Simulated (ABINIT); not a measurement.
**AlN (P6_3/mmc): G0W0 in ABINIT against the bands in the self-energy**

How does the gap of AlN (P6_3/mmc) converge in the bands in the self-energy?

Calculated with ABINIT 10.8.3; LDA and many-body steps on it, plane waves.

## 1. The structure

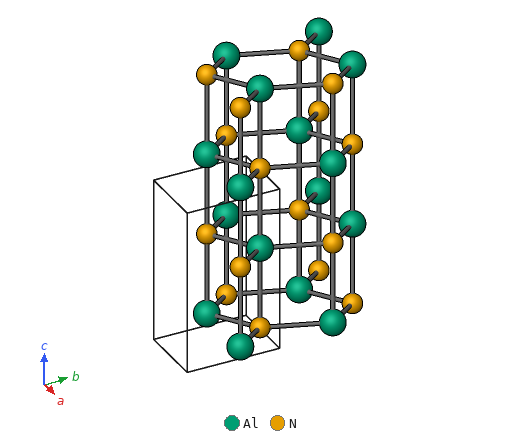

Start, viewed slightly off an axis; aluminium teal, nitrogen orange. 2×2×2 cells are drawn.

The cell and positions are those that the Materials Project relaxed with its own functionals (PBE, PBE+U or r2SCAN), kept fixed. This is not the form that AlN usually takes at ambient conditions.

## 2. Screening, 3×3×2 mesh, 72 bands, screening to 176.9 eV

This step: ABINIT 10.8.3; RPA screening on LDA, plane waves, norm-conserving pseudopotentials.

The RPA dielectric matrix is built and inverted for each q.

Contents of run.abi:

```
acell 3*1.0 Angstrom
rprim 
  3.312115741816 -0.000000000004 0.000000000000
  -1.656057870905 2.868376372688 0.000000000000
  0.000000000000 0.000000000000 4.187563000000
ntypat 2
znucl 13 7
natom 4
typat 1 1 2 2
xred 
  0.333333333333 0.666666666667 0.750000000000
  0.666666666667 0.333333333333 0.250000000000
  0.333333333333 0.666666666667 0.250000000000
  0.666666666667 0.333333333333 0.750000000000
pp_dirpath "pseudos"
pseudos "Al.upf, N.upf"
ecut 36
ngkpt 3 3 2
nshiftk 1
shiftk 0 0 0
kptopt 1
chksymbreak 0
istwfk *1
occopt 1
irdwfk 1
optdriver 3
nband 72
ecuteps 6.5
inclvkb 2
awtr 1
symchi 1
indata_prefix "in"
outdata_prefix "out"
tmpdata_prefix "tmp"
```

Command:

```
$ OMP_NUM_THREADS=1 mpirun -n 4 abinit run.abi > log
```

Log:

```text
.Version 10.8.3 of ABINIT. v10.8.2 released Aug 2026.

 Symmetries : space group P6_3/m m c (#194); Bravais hP (primitive hexag.)
[... echo of the input left out ...]
== DATASET  1 ==================================================================
-   mpi_nproc: 4, omp_nthreads: 1 (-1 if OMP is not activated)

--- !DatasetInfo
iteration_state: {dtset: 1, }
dimensions: {natom: 4, nkpt: 6, mband: 72, nsppol: 1, nspinor: 1, nspden: 1, mpw: 2794, }
cutoff_energies: {ecut:  36.0, pawecutdg:  -1.0, }
electrons: {nelect:   1.60000000E+01, charge:   0.00000000E+00, occopt:   1.00000000E+00, tsmear:   1.00000000E-02, }

 SCREENING: Calculation of the susceptibility and dielectric matrices

 Based on a program developped by R.W. Godby, V. Olevano, G. Onida, and L. Reining.
 Incorporated in ABINIT by V. Olevano, G.-M. Rignanese, and M. Torrent.
.Using double precision arithmetic ; gwpc =  8

[... cell and pseudopotentials left out ...]
--------------------------------------------------------------------------------

 ==== K-mesh for the wavefunctions ====
 Number of points in the irreducible wedge :     6
[... list of points left out ...]
 Together with 24 symmetry operations and time-reversal symmetry
 yields    18 points in the full Brillouin Zone.

 ==== Q-mesh for the screening function ====
 Number of points in the irreducible wedge :     6
[... list of points left out ...]
 Together with 24 symmetry operations and time-reversal symmetry
 yields    18 points in the full Brillouin Zone.

 setmesh: FFT mesh size selected  =    24x   24x   32
          total number of points  =        18432

 vcoul_init : cutoff-mode = AUXILIARY_FUNCTION
 q-points for optical limit:   1
     1)      0.000010    0.000020    0.000030

- screening: taking advantage of time-reversal symmetry
- Maximum band index for partially occupied states nbvw = 8
- Remaining bands to be divided among processors   nbcw = 64
- Number of bands treated by each node ~16

 Number of electrons calculated from density =   16.0000; Expected =   16.0000
 average of density, n =  0.059596
 r_s =    1.5882
 omega_plasma =   23.5486 [eV]

 calculating chi0 at frequencies [eV] :
  1    0.000000E+00    0.000000E+00
  2    0.000000E+00    2.354864E+01

--------------------------------------------------------------------------------
  q-point number  1        q = ( 0.000000, 0.000000, 0.000000) [r.l.u.]
--------------------------------------------------------------------------------
[... chi0 elements left out ...]
 For q-point:  0.000010 0.000020 0.000030
  dielectric constant =   4.8126
  dielectric constant without local fields =   5.2906

  Average fulfillment of the sum rule on Im[epsilon] for q-point    1 :     70.52  [%]
[... wings left out ...]
  q-point number  2        q = ( 0.333333, 0.000000, 0.000000) [r.l.u.]
--------------------------------------------------------------------------------
[... chi0 elements left out ...]
  Average fulfillment of the sum rule on Im[epsilon] for q-point    2 :     78.59  [%]

 [... 4 further q-points ...]
```

Elapsed: 4.4 s, on 4 MPI ranks of Arm Neoverse V2, shared host; peak memory 0.5 GiB.

Numbers from this step:

```yaml
eps_infinity_with_local_fields_on_this_mesh_along_the_program_s_q_direction: 4.813
the_same_without_local_fields: 5.291
plasma_frequency: 23.55 eV
plane_waves_in_the_screening_matrix: 225
```

Local fields lower ε∞ by 9 %. On a Γ-centred mesh this coarse the value itself is usually too large, while a short band sum pulls it down.

## 3. 16 bands

This step: G0W0 on LDA, plane waves, norm-conserving pseudopotentials.

Edit run.abi of step 2 so:

```diff
@@ -25,8 +25,15 @@
 irdwfk 1
-optdriver 3
-nband 72
+optdriver 4
+nband 16
+gwcalctyp 0
+ecutsigx 36
+symsigma 1
+nkptgw 1
+kptgw 
+  0.0000000000 0.0000000000 0.0000000000
+bdgw 
+  6 10
 ecuteps 6.5
-inclvkb 2
-awtr 1
-symchi 1
+irdscr 1
+ppmodel 1
 indata_prefix "in"
```

Log:

```text
.Version 10.8.3 of ABINIT. v10.8.2 released Aug 2026.

 Symmetries : space group P6_3/m m c (#194); Bravais hP (primitive hexag.)
[... echo of the input left out ...]
== DATASET  1 ==================================================================
-   mpi_nproc: 4, omp_nthreads: 1 (-1 if OMP is not activated)

--- !DatasetInfo
iteration_state: {dtset: 1, }
dimensions: {natom: 4, nkpt: 6, mband: 16, nsppol: 1, nspinor: 1, nspden: 1, mpw: 2794, }
cutoff_energies: {ecut:  36.0, pawecutdg:  -1.0, }
electrons: {nelect:   1.60000000E+01, charge:   0.00000000E+00, occopt:   1.00000000E+00, tsmear:   1.00000000E-02, }

 SIGMA: Calculation of the GW corrections

 Based on a program developped by R.W. Godby, V. Olevano, G. Onida, and L. Reining.
 Incorporated in ABINIT by V. Olevano, G.-M. Rignanese, and M. Torrent.
.Using double precision arithmetic ; gwpc =  8

[... cell and pseudopotentials left out ...]
--------------------------------------------------------------------------------

 ==== K-mesh for the wavefunctions ====
 Number of points in the irreducible wedge :     6
[... list of points left out ...]
 Together with 24 symmetry operations and time-reversal symmetry
 yields    18 points in the full Brillouin Zone.

 ==== Q-mesh for screening function ====
 Number of points in the irreducible wedge :     6
[... list of points left out ...]
 Together with 24 symmetry operations and time-reversal symmetry
 yields    18 points in the full Brillouin Zone.

 vcoul_init : cutoff-mode = AUXILIARY_FUNCTION
 q-points for optical limit:   1
     1)      0.000010    0.000020    0.000030
 setmesh: FFT mesh size selected  =    36x   36x   48
          total number of points  =        62208

 Number of electrons calculated from density =   16.0000; Expected =   16.0000
 average of density, n =  0.059596
 r_s =    1.5882
 omega_plasma =   23.5486 [eV]

 === KS Band Gaps ===
  >>>> For spin  1
   Minimum direct gap =   3.2978 [eV], located at k-point      :   0.0000  0.0000  0.0000
   Fundamental gap    =   3.2978 [eV], Top of valence bands at :   0.0000  0.0000  0.0000
                                       Bottom of conduction at :   0.0000  0.0000  0.0000
 SIGMA fundamental parameters:
 PLASMON POLE MODEL  1
 number of plane-waves for SigmaX                 2763
 number of plane-waves for SigmaC and W            225
 number of plane-waves for wavefunctions          2763
 number of bands                                    16
 number of independent spin polarizations            1
 number of spinorial components                      1
 number of k-points in IBZ                           6
 number of q-points in IBZ                           6
 number of symmetry operations                      24
 number of k-points in BZ                           18
 number of q-points in BZ                           18
 number of frequencies for dSigma/dE                 9
 frequency step for dSigma/dE [eV]                0.25
 number of omega for Sigma on real axis              0
 max omega for Sigma on real axis  [eV]           0.00
 zcut for avoiding poles [eV]                     0.10

 EPSILON^-1 parameters (SCR file):
 dimension of the eps^-1 matrix on file            225
 dimension of the eps^-1 matrix used               225
 number of plane-waves for wavefunctions          2763
 number of bands                                    72
 number of q-points in IBZ                           6
 number of frequencies                               2
 number of real frequencies                          1
 number of imag frequencies                          1

 matrix elements of self-energy operator (all in [eV])

 Perturbative Calculation

--- !SelfEnergy_ee
iteration_state: {dtset: 1, }
kpoint     : [   0.000,    0.000,    0.000, ]
spin       : 1
KS_gap     :    3.298
QP_gap     :    4.299
Delta_QP_KS:    1.001
data: !SigmaeeData |
     Band     E0 <VxcDFT>   SigX SigC(E0)      Z dSigC/dE  Sig(E)    E-E0       E
        6   5.877 -16.550 -20.610   4.689   0.804  -0.244 -16.044   0.506   6.383
        7   5.877 -16.550 -20.610   4.689   0.804  -0.244 -16.044   0.506   6.383
        8   7.479 -17.371 -20.916   4.465   0.807  -0.239 -16.628   0.743   8.222
        9  10.777 -12.544  -7.617  -2.825   0.830  -0.205 -10.800   1.744  12.521
       10  11.740 -10.531  -5.315  -2.868   0.849  -0.178  -8.538   1.993  13.732

== END DATASET(S) ==============================================================
================================================================================

 -outvars: echo values of variables after computation  --------
           etotal      0.0000000000E+00
            nband          16
             nkpt           6
          spgroup         194
 [... the other variables as echoed above ...]

 Calculation completed.
```

The job ended after 2.1 s (4 MPI ranks; peak memory 0.12 GiB; 8.2 s of CPU time).

This step gave:

```
G0W0 gap on the points computed              : 4.299 eV
starting gap on the mesh                     : 3.298 eV
k of the valence top                         : 0, 0, 0
k of the conduction bottom                   : 0, 0, 0
Z at the valence top                         : 0.807
Z at the conduction bottom                   : 0.83
least direct G0W0 gap on the computed points : 4.299 eV
```

## 4. 24 bands

The self-energy is evaluated for the states that the input lists, and the levels follow from it, in one-shot runs by the linearised quasiparticle equation.

Edit run.abi of step 3 so:

```diff
@@ -26,3 +26,3 @@
 optdriver 4
-nband 16
+nband 24
 gwcalctyp 0
```

Log:

```text
.Version 10.8.3 of ABINIT. v10.8.2 released Aug 2026.

 Symmetries : space group P6_3/m m c (#194); Bravais hP (primitive hexag.)
[... echo of the input left out ...]
== DATASET  1 ==================================================================
-   mpi_nproc: 4, omp_nthreads: 1 (-1 if OMP is not activated)

--- !DatasetInfo
iteration_state: {dtset: 1, }
dimensions: {natom: 4, nkpt: 6, mband: 24, nsppol: 1, nspinor: 1, nspden: 1, mpw: 2794, }
cutoff_energies: {ecut:  36.0, pawecutdg:  -1.0, }
electrons: {nelect:   1.60000000E+01, charge:   0.00000000E+00, occopt:   1.00000000E+00, tsmear:   1.00000000E-02, }

 SIGMA: Calculation of the GW corrections

 Based on a program developped by R.W. Godby, V. Olevano, G. Onida, and L. Reining.
 Incorporated in ABINIT by V. Olevano, G.-M. Rignanese, and M. Torrent.
.Using double precision arithmetic ; gwpc =  8

[... cell and pseudopotentials left out ...]
--------------------------------------------------------------------------------

 ==== K-mesh for the wavefunctions ====
 Number of points in the irreducible wedge :     6
[... list of points left out ...]
 Together with 24 symmetry operations and time-reversal symmetry
 yields    18 points in the full Brillouin Zone.

 ==== Q-mesh for screening function ====
 Number of points in the irreducible wedge :     6
[... list of points left out ...]
 Together with 24 symmetry operations and time-reversal symmetry
 yields    18 points in the full Brillouin Zone.

 vcoul_init : cutoff-mode = AUXILIARY_FUNCTION
 q-points for optical limit:   1
     1)      0.000010    0.000020    0.000030
 setmesh: FFT mesh size selected  =    36x   36x   48
          total number of points  =        62208

 Number of electrons calculated from density =   16.0000; Expected =   16.0000
[...]
number of q-points in IBZ                           6
 number of symmetry operations                      24
 number of k-points in BZ                           18
 number of q-points in BZ                           18
 number of frequencies for dSigma/dE                 9
 frequency step for dSigma/dE [eV]                0.25
 number of omega for Sigma on real axis              0
 max omega for Sigma on real axis  [eV]           0.00
 zcut for avoiding poles [eV]                     0.10

 EPSILON^-1 parameters (SCR file):
 dimension of the eps^-1 matrix on file            225
 dimension of the eps^-1 matrix used               225
 number of plane-waves for wavefunctions          2763
 number of bands                                    72
 number of q-points in IBZ                           6
 number of frequencies                               2
 number of real frequencies                          1
 number of imag frequencies                          1

 matrix elements of self-energy operator (all in [eV])

 Perturbative Calculation

--- !SelfEnergy_ee
iteration_state: {dtset: 1, }
kpoint     : [   0.000,    0.000,    0.000, ]
spin       : 1
KS_gap     :    3.298
QP_gap     :    4.333
Delta_QP_KS:    1.035
data: !SigmaeeData |
     Band     E0 <VxcDFT>   SigX SigC(E0)      Z dSigC/dE  Sig(E)    E-E0       E
        6   5.877 -16.550 -20.610   4.257   0.799  -0.252 -16.393   0.157   6.034
        7   5.877 -16.550 -20.610   4.257   0.799  -0.252 -16.393   0.157   6.034
        8   7.479 -17.371 -20.916   4.013   0.801  -0.249 -16.996   0.375   7.854
        9  10.777 -12.544  -7.617  -3.215   0.824  -0.214 -11.134   1.410  12.187
       10  11.740 -10.531  -5.315  -3.488   0.837  -0.194  -9.084   1.446  13.186

== END DATASET(S) ==============================================================
================================================================================

 -outvars: echo values of variables after computation  --------
           etotal      0.0000000000E+00
            nband          24
             nkpt           6
          spgroup         194
 [... the other variables as echoed above ...]

 Calculation completed.
```

It took 2.3 s on 4 MPI ranks; peak memory 0.12 GiB.

This step gave:

```yaml
g0w0_gap_on_the_points_computed: 4.333 eV
starting_gap_on_the_mesh: 3.298 eV
k_of_the_valence_top: 0, 0, 0
k_of_the_conduction_bottom: 0, 0, 0
z_at_the_valence_top: 0.801
z_at_the_conduction_bottom: 0.824
least_direct_g0w0_gap_on_the_computed_points: 4.333 eV
```

The gap on the mesh goes from 3.30 eV to 4.33 eV, a correction of +1.04 eV.

## 5. 45 bands

Edit run.abi of step 4 so:

```diff
@@ -26,3 +26,3 @@
 optdriver 4
-nband 24
+nband 45
 gwcalctyp 0
```

Log:

```text
.Version 10.8.3 of ABINIT. v10.8.2 released Aug 2026.

 Symmetries : space group P6_3/m m c (#194); Bravais hP (primitive hexag.)
[... echo of the input left out ...]
== DATASET  1 ==================================================================
-   mpi_nproc: 4, omp_nthreads: 1 (-1 if OMP is not activated)

--- !DatasetInfo
iteration_state: {dtset: 1, }
dimensions: {natom: 4, nkpt: 6, mband: 45, nsppol: 1, nspinor: 1, nspden: 1, mpw: 2794, }
cutoff_energies: {ecut:  36.0, pawecutdg:  -1.0, }
[...]
8   7.479 -17.371 -20.916   3.450   0.795  -0.258 -17.446  -0.075   7.404
        9  10.777 -12.544  -7.617  -3.641   0.818  -0.222 -11.491   1.052  11.829
       10  11.740 -10.531  -5.315  -3.924   0.832  -0.202  -9.456   1.075  12.814

== END DATASET(S) ==============================================================
================================================================================

 -outvars: echo values of variables after computation  --------
           etotal      0.0000000000E+00
            nband          45
             nkpt           6
          spgroup         194
 [... the other variables as echoed above ...]

 Calculation completed.
```

Elapsed: 2.6 s, on 4 MPI ranks; peak memory 0.13 GiB.

This step gave:

```
G0W0 gap on the points computed              : 4.425 eV
starting gap on the mesh                     : 3.298 eV
k of the valence top                         : 0, 0, 0
k of the conduction bottom                   : 0, 0, 0
least direct G0W0 gap on the computed points : 4.425 eV
```

Against the run before, the gap moves by +0.092 eV.

## 6. 72 bands

Edit run.abi of step 5 so:

```diff
@@ -26,3 +26,3 @@
 optdriver 4
-nband 45
+nband 72
 gwcalctyp 0
```

Log:

```text
.Version 10.8.3 of ABINIT. v10.8.2 released Aug 2026.

 Symmetries : space group P6_3/m m c (#194); Bravais hP (primitive hexag.)
[... echo of the input left out ...]
== DATASET  1 ==================================================================
-   mpi_nproc: 4, omp_nthreads: 1 (-1 if OMP is not activated)

--- !DatasetInfo
iteration_state: {dtset: 1, }
dimensions: {natom: 4, nkpt: 6, mband: 72, nsppol: 1, nspinor: 1, nspden: 1, mpw: 2794, }
cutoff_energies: {ecut:  36.0, pawecutdg:  -1.0, }
[...]
8   7.479 -17.371 -20.916   3.156   0.793  -0.261 -17.679  -0.309   7.170
        9  10.777 -12.544  -7.617  -3.810   0.817  -0.224 -11.632   0.912  11.689
       10  11.740 -10.531  -5.315  -4.077   0.830  -0.204  -9.586   0.945  12.685

== END DATASET(S) ==============================================================
================================================================================

 -outvars: echo values of variables after computation  --------
           etotal      0.0000000000E+00
            nband          72
             nkpt           6
          spgroup         194
 [... the other variables as echoed above ...]

 Calculation completed.
```

Run time: 3 s. Hardware: 4 MPI ranks; peak memory 0.13 GiB.

This step gave:

```
G0W0 gap on the points computed              : 4.519 eV
starting gap on the mesh                     : 3.298 eV
k of the valence top                         : 0, 0, 0
k of the conduction bottom                   : 0, 0, 0
least direct G0W0 gap on the computed points : 4.519 eV
```

Against the run before, the gap moves by +0.094 eV.

## 7. The runs together

Times are wall times on 4 MPI ranks of Arm Neoverse V2, shared host, good to a factor of about two. A run's time includes the screening step that it read.

```
     run   mesh  bands  screening cutoff (eV)  DFT gap (eV)  gap on the mesh (eV)  direct (eV)  ε∞ used   time
16 bands  3×3×2     16                  176.9         3.298                 4.299        4.299     4.81  6.5 s
24 bands  3×3×2     24                  176.9         3.298                 4.333        4.333     4.81  6.7 s
45 bands  3×3×2     45                  176.9         3.298                 4.425        4.425     4.81    7 s
72 bands  3×3×2     72                  176.9         3.298                 4.519        4.519     4.81  7.4 s
```

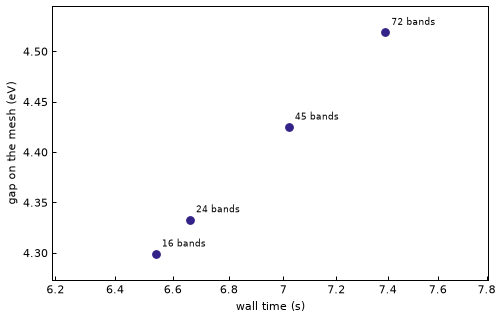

Result against wall time.

## 8. What came out

```
16 bands     : 4.299 eV
24 bands     : 4.333 eV
45 bands     : 4.425 eV
72 bands     : 4.519 eV
known limits : not at the basis limit; coarse k mesh
```

What this shows: The setting moved: bands in the self-energy. From 16 bands to 72 bands the gap moves by +0.22 eV. The last step still moves it by +0.094 eV. Bands and screening cutoff are coupled, so a series along one setting does not show full convergence. Bands and cutoff are finite, so the gap is not at the basis limit. The miss can reach some tenths of an eV and take either sign; the mesh is an error of its own. In the G0W0 runs levels were corrected at 1 k point alone, so a gap called «on the mesh» is the least over those, and an edge elsewhere would be missed. The 3×3×2 mesh is coarse for this cell, which bears on the long-range parts of exchange and screening.

[Paths, hosts, dates, memory and timing lines, banners, echoed tables and standing remarks are left out of the program output.]

[Logs are printed without paths, hosts, clocks, repeated set-up lines and the standing remarks that a program may print on its own settings, such as how far it seeks lower states.]

[Runs of the session that timed out or met a known fault of the program may be left out.]

[Hosts, paths, dates, database ids (printed as entryN), source tags and the programs' standing remarks are cut or masked in the printed files.]

[G0W0 gaps are taken among the corrected bands and points alone; a level outside them can change the order at an edge.]

[Where the unnamed code stands beside ABINIT at settings called matched, ABINIT's density can come from a denser mesh and the files from another edition; pairs whose starting gaps differed by over 0.03 eV were left out, so agreement reads better than it is.]
